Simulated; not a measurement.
ErTlS2

```
Tl Er S
1.0
     0.00000    6.86065    0.00000
    -3.96100    0.00000    0.00000
     0.00000   -2.28688    7.48000
Tl Er S
2 2 4
Direct
  0.99524 0.50000 0.49806
  0.49524 0.00000 0.49806
  0.00222 0.99859 0.00074
  0.50222 0.49859 0.00074
  0.23780 0.50090 0.19754
  0.73780 0.00090 0.19754
  0.77099 0.50137 0.80700
  0.27099 0.00137 0.80700
```

Space group P1; changed on purpose from its base cell (atoms moved at random by about 0.05 A); the SCF solution may not be the lowest one; no Hubbard U on the f states and no spin–orbit coupling; the program warned that an open shell was started evenly filled; spin-polarised.

All numbers below come from an electronic-structure code, Kohn-Sham DFT of a periodic cell, PBE, built-in PAW.

In a PAW calculation such maps are meaningful between the atoms, not at the nuclei.

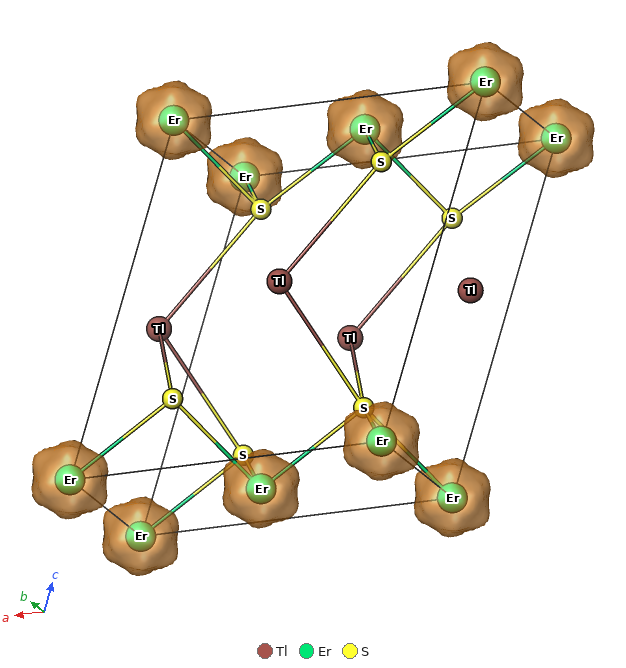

Figure 1. Isosurfaces of the spin density at +0.2 (orange) and −0.2 e/Å³ (purple), seen at an oblique angle. Sticks mark near contacts.

**Which atoms carry the moments, and with what signs?**

The spin density sits on Er: +2.8 μB (×2) in one cell of 8 atoms: parallel moments, as they must be, since the calculation's own cell holds one magnetic site. The cell of the calculation (4 atoms) carries 2.9 μB of net spin moment. Only one sign reaches the isovalue.

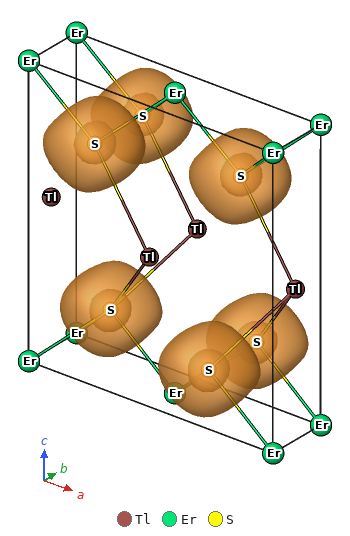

Figure 2. Isosurface of the electron localisation function at 0.7 (orange), seen slightly off an axis. Core shells and regions of very low density are left out. Sticks mark near contacts.

**Where are the electrons localised?**

The surface consists of four regions wrapped around S (the valence shell of each), counted in one cell of 8 atoms. Regions shared between cells count once. Along the contacts the grid gives the following. Er–S (2.70 Å): the ELF peaks at about 0.85 in the valence shell of S, 0.8 Å from its nucleus, and is about 0.25 at the midpoint; no localised pair shows between them. Tl–S (3.18 Å): the ELF peaks at about 0.85 in the valence shell of S, 0.8 Å from its nucleus, and drops to about 0.15 between the two atoms.

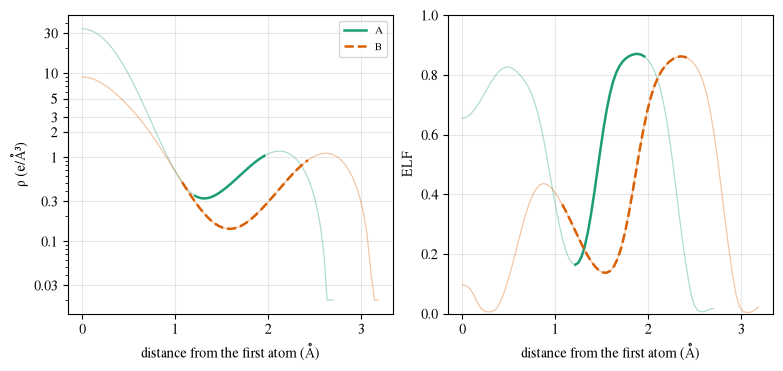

Figure 3. Valence charge density (pseudo) and ELF along straight lines between neighbouring atoms. Thin, pale parts lie inside the atomic spheres.

**Which curve belongs to which contact (Er–S and Tl–S)? The first atom named is at distance zero.**

Curve A: Er–S (2.70 Å): ρ is about 0.33 e/Å³ halfway; the ELF peaks at about 0.85 in the valence shell of S, 0.8 Å from its nucleus, and is about 0.25 at the midpoint; no shared electron pair shows on this line. Curve B: Tl–S (3.18 Å): ρ at the midpoint is about 0.14 e/Å³; the ELF peaks at about 0.85 in the valence shell of S, 0.8 Å from its nucleus, and drops to about 0.15 between the two atoms.

The PBE single point behind this (4 atoms in its input) took 5.1 min (wall time) on 2 threads of Arm Neoverse V2, with a peak memory of 1.2 GiB. Command: `dft run input.yaml --threads 2 --pin off --max-ram 5120MiB --backend cpu --events-out ev --progress --plain --runs-dir out`. The host was shared, so the time is rough. The program was a development build.
